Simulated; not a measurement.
# Mo (110): surface energy and levels, part 2 of 2

Aim: for Mo, compute energy, relaxation and work function or band edges of the (110) face.

DFT PBEsol, scalar-relativistic, plane waves, PAW. Earlier steps stand in the parts before.

### 5 Relaxing the (110) slab

Contents of input.yaml:

```yaml
crystal:
  lattice:
    - [2.7100879082, 0.0, 0.0]
    - [-0.9033626361, 2.5550953834, 0.0]
    - [0.0, 0.0, 26.0638875554]
  atoms:
    - { symbol: Mo, position: [0.5, 0.5, 0.2877544643] }
    - { symbol: Mo, position: [0.0, 0.0, 0.3726526786] }
    - { symbol: Mo, position: [0.5, 0.5, 0.4575508929] }
    - { symbol: Mo, position: [0.0, 0.0, 0.5424491071] }
    - { symbol: Mo, position: [0.5, 0.5, 0.6273473214] }
    - { symbol: Mo, position: [0.0, 0.0, 0.7122455357] }
basis:
  ecutwfc: 420
kpoints:
  mp_grid: { grid: [13, 13, 1] }
hamiltonian:
  xc: pbesol
scf:
  occupations: { method: gaussian, width: 0.1 }
output:
  forces: true
  eigenvalues: true
  write_density: true
  write_potential: true
  elf: true
  volumetric_format: npy
relax:
  adjacent_minimum: "off"
  f_tol: 0.02
  max_steps: 60
efield:
  axis: 3
  dipole_correction: true
```

Launch:

```bash
> dft run input.yaml --threads 1 --pin off --max-ram 2560MiB --backend cpu --events-out ev --progress --plain --runs-dir out
```

Output:

```text
Warning: RAYON_NUM_THREADS=1 ignored (pool sized by the plan → 1); use --threads N
Engine: dft, aarch64-unknown-linux-gnu
Pseudopotentials: kind: paw
Pseudopotential: Mo, paw, valence charge 14, recommended cutoff 420 eV (normal), Mo.paw
Functional definition: PBEsol
  exchange = pbesol_x
  correlation = pbesol_c
Crystal: 6 atoms, lattice volume = 180.480 Å³
Basis set: ecut = 420 eV, 3597 PW (Γ), exchange–correlation on 40×40×360 points (8 copies of the dense FFT grid, shifted against one another)
Bands: 51, of which v1, the nominal top of the filled ones, is band 42 counted from 1 (41 counted from 0)
Symmetry: 4 space group operations
k-points: 49 of 169
Non-local potential: Mo, projectors of the file, l = 0: 3, l = 1: 2, l = 2: 2, l = 3: 1
PAW form: soft (Blöchl's): semilocal exchange-correlation on the pseudo side does not see the compensation charge
PAW frozen core: Mo, regenerated for the run's functional, and the local potential with it (the file was generated under x = pbe(κ = 0.804, μ = 0.2195149727645171), c = pbe(β = 0.06672455060314922))
PAW one-centre angular grid: Mo, 590 points (default); XC on 64 Gauss nodes
Initial density: superposition of atomic densities (neutral atoms: chi_scale 0, normalization atom), corrected by the library's trained network
Initial wavefunctions: pseudopotential atomic-orbital guess
Functional: x = pbesol(κ = 0.804, μ = 0.12345679012345678), c = pbesol(β = 0.046)
SCF iter   1: F=—  HF=-29382.083644 eV  |F-HF|=—  |Δ(HF+E_count)|=         —  Δρ=5.70e-3  dr2=9.79e-2  ethr=1.77e-3  p=0.000 e·Å  D=1.80e-13 V/Å  ΔV_dip=-0.00 eV  dr2_dipole=5.62e-6  V_vac-E_F(+/−)=4.86/4.86 eV  ⟨swp⟩=8.5  Hψ=11968  notcnv=0
efield: sawtooth ramp at fractional position 0.9500 (placed from the atoms, in the widest stretch of the axis that holds none; the zero of the levels goes with the place), width 0.1000; the density the first Hamiltonian is built on has a dipole p = 0.000 e·Å; the dipole correction subtracts the counter field D = 1.80e-13 V/Å, which shifts the + side's vacuum level by -0.00 eV against the − side's; the planar-averaged density in the ramp window peaks in size at 5.3e-5 e/Å³
preconditioner: auto → LDOS  [metal: Δε(μ)=0.031 eV  Ē_g=4.164 eV  σ=0.100 eV  W_gap=0.18  n_scr=18 (ndim 8)  ℏωp=16.6 eV  f_vac=0.431  D(μ)=3.87/eV (n_scr^D=16)  β→1.0]
SCF iter   2: F=—  HF=-29382.080289 eV  |F-HF|=—  |Δ(HF+E_count)|=   3.36e-3  Δρ=3.80e-3  dr2=6.58e-2  ethr=1.17e-4  p=0.000 e·Å  D=8.28e-6 V/Å  ΔV_dip=-0.00 eV  dr2_dipole=6.47e-6  V_vac-E_F(+/−)=4.79/4.79 eV  ⟨swp⟩=2.8  Hψ=5705  notcnv=0  defer=109
SCF iter   3: F=—  HF=-29382.070634 eV  |F-HF|=—  |Δ(HF+E_count)|=   9.65e-3  Δρ=5.80e-4  dr2=2.37e-3  ethr=7.83e-5  p=0.000 e·Å  D=4.65e-6 V/Å  ΔV_dip=-0.00 eV  dr2_dipole=9.37e-7  V_vac-E_F(+/−)=4.79/4.79 eV  ⟨swp⟩=2.4  Hψ=3908  notcnv=0  defer=109
SCF iter   4: F=—  HF=-29382.070590 eV  |F-HF|=—  |Δ(HF+E_count)|=   4.40e-5  Δρ=1.66e-4  dr2=1.33e-4  ethr=2.82e-6  p=0.000 e·Å  D=6.93e-7 V/Å  ΔV_dip=-0.00 eV  dr2_dipole=4.04e-8  V_vac-E_F(+/−)=4.78/4.78 eV  ⟨swp⟩=2.6  Hψ=4133  notcnv=0  defer=36
SCF iter   5: F=—  HF=-29382.070592 eV  |F-HF|=—  |Δ(HF+E_count)|=   1.97e-6  Δρ=5.60e-5  dr2=1.14e-5  ethr=1.58e-7  p=-0.000 e·Å  D=-3.19e-7 V/Å  ΔV_dip=0.00 eV  dr2_dipole=2.09e-10  V_vac-E_F(+/−)=4.77/4.77 eV  ⟨swp⟩=2.9  Hψ=4358  notcnv=0  defer=25
iter 6 did not close the SCF: its close was put off until two iterations running show no level that it waits for move by more than its bar (scf_convergence_deferred on its scf_iter line)
SCF iter   6: F=-29382.070593 eV  HF=-29382.070595 eV  |F-HF|=1.99e-6  |Δ(HF+E_count)|=   3.60e-6  Δρ=2.72e-5  dr2=4.21e-6  ethr=1.19e-8  p=-0.000 e·Å  D=-1.88e-7 V/Å  ΔV_dip=0.00 eV  dr2_dipole=3.00e-11  V_vac-E_F(+/−)=4.77/4.77 eV  ⟨swp⟩=20.0  Hψ=24927  notcnv=0
iter 7 did not close the SCF: its close was put off until two iterations running show no level that it waits for move by more than its bar (scf_convergence_deferred on its scf_iter line)
SCF iter   7: F=-29382.070596 eV  HF=-29382.070596 eV  |F-HF|=3.66e-8  |Δ(HF+E_count)|=   5.93e-7  Δρ=9.14e-6  dr2=4.17e-7  ethr=5.01e-9  p=-0.000 e·Å  D=-1.55e-8 V/Å  ΔV_dip=0.00 eV  dr2_dipole=7.62e-11  V_vac-E_F(+/−)=4.77/4.77 eV  ⟨swp⟩=11.3  Hψ=21676  notcnv=0
SCF iter   8: F=-29382.070596 eV  HF=-29382.070596 eV  |F-HF|=3.01e-9  |Δ(HF+E_count)|=   1.79e-7  Δρ=3.04e-6  dr2=5.60e-8  ethr=4.96e-10  p=-0.000 e·Å  D=-8.57e-9 V/Å  ΔV_dip=0.00 eV  dr2_dipole=5.29e-12  V_vac-E_F(+/−)=4.77/4.77 eV  ⟨swp⟩=9.9  Hψ=19796  notcnv=0
SCF 1 converged in 8 iterations: F = -29382.070596 eV  dr2 = 5.60e-8
relax step   1: F+E_penalty+E_count = -29382.07059621 eV  Δ(F+E_penalty+E_count) = +0.000e0 eV  max|allowed force component| = 6.656e-1 eV/Å  Δτ_max = 0.0000 Å  (8 SCF iters, dr2 threshold 1.00e-5 eV, accepted)
[... 13 lines left out ...]
relax step   2: F+E_penalty+E_count = -29382.03422845 eV  Δ(F+E_penalty+E_count) = +3.637e-2 eV  max|allowed force component| = 9.422e-1 eV/Å  Δτ_max = 0.1887 Å  (7 SCF iters, dr2 threshold 2.77e-5 eV, rejected (line search))
[... 12 lines left out ...]
relax step   3: F+E_penalty+E_count = -29382.12595787 eV  Δ(F+E_penalty+E_count) = -5.536e-2 eV  max|allowed force component| = 3.044e-1 eV/Å  Δτ_max = 0.0911 Å  (8 SCF iters, accepted)
[... 9 lines left out ...]
relax step   4: F+E_penalty+E_count = -29382.13244021 eV  Δ(F+E_penalty+E_count) = -6.482e-3 eV  max|allowed force component| = 9.139e-2 eV/Å  Δτ_max = 0.0346 Å  (6 SCF iters, dr2 threshold 5.79e-6 eV, accepted)
[... 9 lines left out ...]
relax step   5: F+E_penalty+E_count = -29382.13399011 eV  Δ(F+E_penalty+E_count) = -1.550e-3 eV  max|allowed force component| = 1.443e-3 eV/Å  Δτ_max = 0.0158 Å  (6 SCF iters, dr2 threshold 7.53e-7 eV, accepted)
[... 6 lines left out ...]
relax step   6: F+E_penalty+E_count = -29382.13399012 eV  Δ(F+E_penalty+E_count) = -1.697e-8 eV  max|allowed force component| = 1.398e-3 eV/Å  Δτ_max = 0.0000 Å  (2 SCF iters, accepted)
WARN: The output density's exchange-correlation potential varies sharply where the density is thin. Do not read a vacuum level from v_tot or v_xc, or from such a field of the output density. On a cell that repeats whose density bears no net charge and no dipole along the vacuum's axis use v_es (v_loc + v_h of the components); under efield.dipole_correction with no amplitude use v_es + v_field, which holds any external_charges[].barrier, or the levels of the report's work_function block, which leave it out; under a non-zero efield.amplitude the vacuum is tilted and has no level; on a cell that repeats and bears such a dipole with no correction it is tilted too, and efield.dipole_correction with no amplitude gives each side of its ramp a level where efield: is served; in a cell that repeats whose density bears a net charge (total_charge, or a fill off its count) it is curved and has none; of a slab under crystal.periodic whose density bears no net charge use v_es, which has a level on each side, short of where the two are joined; of another it falls or rises all the way out and has none; of a slab beside external_charges read slab_vacuum_level instead, which it has where they leave it neutral. The grid or the basis barely resolves most such structure, and the values can differ between equally converged runs; as a rule a tighter scf.convergence.dr2_threshold does not remove it. Where the density itself ripples (under the LDA too) a higher basis.ecutwfc lessens it. The files hold the spikes' plane waves up to the density's cutoff. Files: v_tot_of_output_density and the like, and their columns of v_z.tsv (output.write_potential); v_xc_of_output_density and the like, and their columns of v_comp_z.tsv (output.write_potential_components). Measured: with its Gaussian average of σ = 0.25 Å subtracted twice, the exchange-correlation potential is over 0.1 eV at 748 of the grid points where the equally averaged density (valence and model cores) is under 1e-3 e/Å³, and 0.976 eV at the most among them, at an averaged density of 4.5e-8 e/Å³. The input density's (outcome.potential() and, of a run that writes arrays, v_tot and v_xc) is over 0.1 eV, so measured, at 32 points of its own thin density, 0.155 eV at the most. See output.write_potential in the manual, Limitations
SCF converged after 2 iterations
Free energy (F): -29382.133990 eV
Harris-Foulkes:  -29382.133990 eV  (|F-HF|=2.26e-8)
Internal energy: -29382.110444 eV  (E = F + TS)
E sigma→0 (E₀):  -29382.122217 eV
Entropy (-TS):   -0.023546 eV (-3.924 meV/atom)
Fermi energy:    8.749704 eV
Dipole field:    D = -0.000000 V/Å  (p = -0.000000 e·Å, saw-weighted, corrected)
Work function:   Φ+ = 4.6565 eV   Φ− = 4.6565 eV
Levels:          The Fermi level and band energies are counted from a zero that moves with the ramp; work functions are not
--- Per-component energies (eV) ---
  E_band       = -1362.994061
  E_kinetic    = 2645.960772
  E_local      = -104522.244073  (includes V_loc(G=0)·N_el)
  E_nonlocal   = 870.118191
  E_hartree    = 50941.843212
  E_xc         = -1092.654467
  E_vxc        = -1368.470899  (∫ρ·V_xc dr)
  E_paw        = -18863.653289  (= ΣΔE_a)
  E_vpaw       = -872.013575  (= ΣTr[D̂ρ^β])
  E_aug_tail   = 0.000241  (compensation charges beyond the density's cutoff)
  E_efield     = 0.000000  (sawtooth field / dipole correction)
  E_vefield    = 0.000000  (∫n·V_field dr)
  E_ewald      = 40637.263174
  E_core_change = 1.255796  (= ΣΔE_core)
  E_smearing   = -0.023546  (= −TS)
  E_closure    = -0.000000  (closes the sum)
  Σ components = -29382.133990   (vs F -29382.133990, Δ=0.00e0)
--- Forces (eV/Å), atoms counted from 1 ---
  atom   1  Mo     0.00000000    -0.00000000    -0.00139762
  atom   2  Mo     0.00000000     0.00000000    -0.00109391
  atom   3  Mo    -0.00000000     0.00000000     0.00081007
  atom   4  Mo     0.00000000     0.00000000    -0.00081020
  atom   5  Mo    -0.00000000    -0.00000000     0.00109401
  atom   6  Mo    -0.00000000     0.00000000     0.00139759
  max |Σ_I F_I| component: 6.38e-8 eV/Å
--- Band table (eV; the first three rows and the last of 49) ---
  k-point 0: bands = ["-52.5130", "-52.4725", "-52.3850", "-52.2886", "-52.1571", "-52.1545", "-27.1933", "-27.0185", "-26.6751", "-26.2641", "-26.2174", "-26.1583", "-26.0134", "-25.9314", "-25.8504", "-25.8065", "-25.8064", "-25.7835", "-25.7683", "-25.7617", "-25.6751", "-25.6676", "-25.5550", "-25.5550", "1.6035", "2.2807", "3.1703", "3.2995", "3.5717", "3.7240", "5.2330", "5.4472", "5.9439", "6.5449", "7.0227", "7.1283", "7.1994", "7.2303", "7.3872", "7.4298", "7.4649", "8.0349", "8.2306", "9.2196", "9.4221", "9.8442", "9.9160", "10.0484", "10.1940", "10.3311", "10.3622"]
[... 3 lines left out ...]
--- Relaxed structure (6 steps of the walk, 5 accepted, 0 SCFs on fresh bases) ---
  F+E_penalty+E_count = -29382.13399012 eV   max|allowed force component| = 1.398e-3 eV/Å
  atoms:
    - { symbol: Mo, position: [0.5, 0.4999999999999999, 0.2908152599679971] }
    - { symbol: Mo, position: [3.02760741238124e-19, -1.5524400293716764e-30, 0.37208557355496097] }
    - { symbol: Mo, position: [0.5, 0.4999999999999999, 0.457377348740265] }
    - { symbol: Mo, position: [-9.26500740265334e-20, 4.7509323916222095e-31, 0.5426226511473188] }
    - { symbol: Mo, position: [0.5, 0.4999999999999999, 0.6279144273524473] }
    - { symbol: Mo, position: [1.6340694092217363e-18, -8.378283417548303e-30, 0.7091847392370111] }
```

Run time: 5.1 min. Hardware: 1 thread of Arm Neoverse V2, shared host; peak memory 0.58 GiB.

Step by step:

| step | E - E(step 1) (eV/cell) | largest force component (eV/Å) |
| --- | --- | --- |
| 1 | 0.0000 | 0.6656 |
| 2 | 0.0364 | 0.9422 |
| 3 | -0.0554 | 0.3044 |
| 4 | -0.0618 | 0.0914 |
| 5 | -0.0634 | 0.0014 |
| 6 | -0.0634 | 0.0014 |

Step 1 is the start. Step 2 was tried and not accepted.

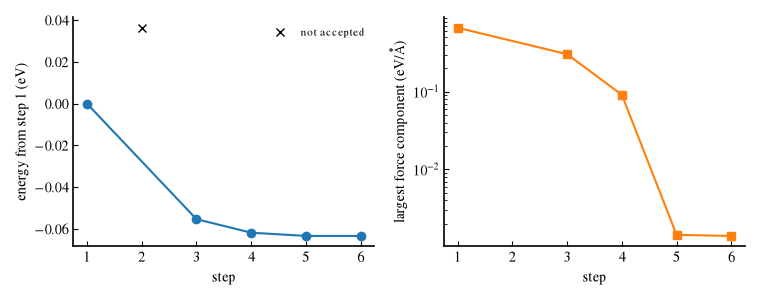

Energy and largest force along the relaxation.

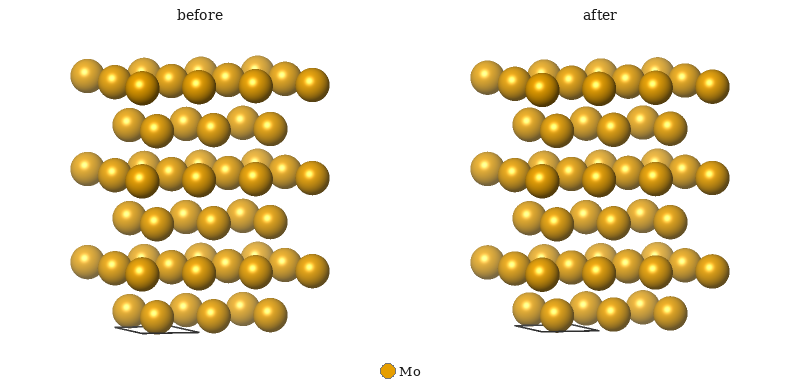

The structure before (left) and after (right) the relaxation, drawn at the same scale. The change is too small to see at this scale.

Read from this run: work function 4.66 eV.

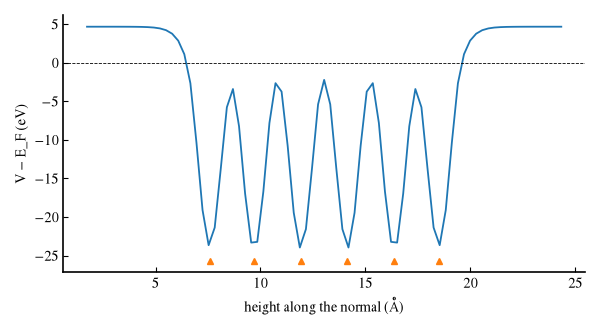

Plane-averaged electrostatic potential energy of an electron across the slab, counted from the Fermi level; triangles mark the atomic planes. The flat parts are the vacuum levels.

The maps below are laid out on this run's own conventional cell (a, b, c = 3.129, 4.426, 26.064 Å).

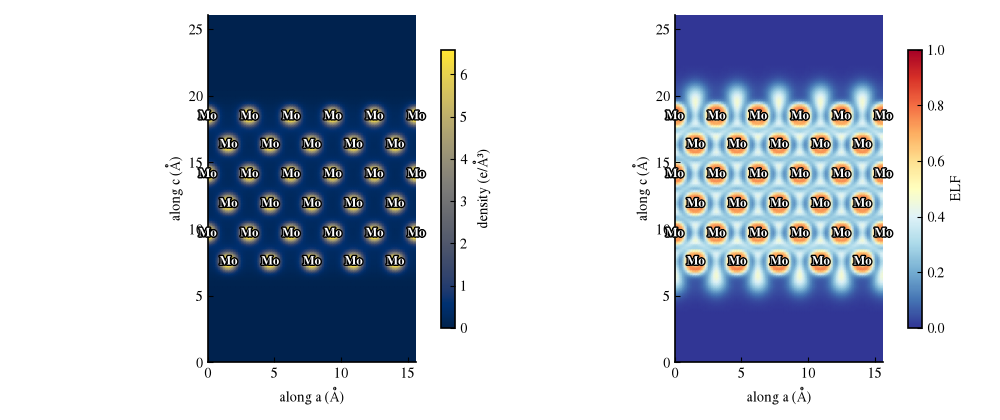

Density (left) and ELF (right) in a lattice plane of the grid's cell (edges 3.13 and 26.06 Å, at 0.000 of the third edge), which holds Mo. Only atoms in the plane are labelled. Both are smooth fields of the valence electrons: close to the nuclei they are not physical.

Outside the cores ELF peaks at 0.55 outside the outer layer, 1.9 Å from Mo; 0.49 between the atoms, 1.7 Å from Mo.

### 6 What the (110) slab gives

The surface energy is (E_slab − N·E_bulk) / 2A, with N = 6 atoms and A = 6.92 Å².

|  | as cut | relaxed |
| --- | --- | --- |
| surface energy, mean of both faces | 3.23 J/m² | 3.16 J/m² |
| work function | 4.77 eV | 4.66 eV |
| dipole along +c (e·Å/cell) | 0.000 | 0.000 |

How the layers moved (bottom to top):

```tsv
plane	atoms	spacing to the next, as cut (Å)	relaxed (Å)	change (%)	rumpling (Å)
1	Mo	2.213	2.118	-4.3	0.000
2	Mo	2.213	2.223	+0.5	0.000
3	Mo	2.213	2.222	+0.4	0.000
4	Mo	2.213	2.223	+0.5	0.000
5	Mo	2.213	2.118	-4.3	0.000
6	Mo				0.000
```

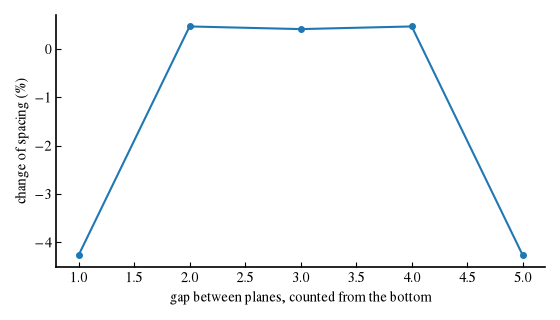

Change of each interlayer spacing on relaxation.

### 7 Outcome

This closing draws on all 2 parts.

```
                                 quantity      value
surface energy, (110), cut with Mo on top  3.16 J/m²
 work function, (110), cut with Mo on top    4.66 eV
```

In words: On (110) the top spacing contracts by 4.3 %, and relaxation gains 0.071 J/m² a face.
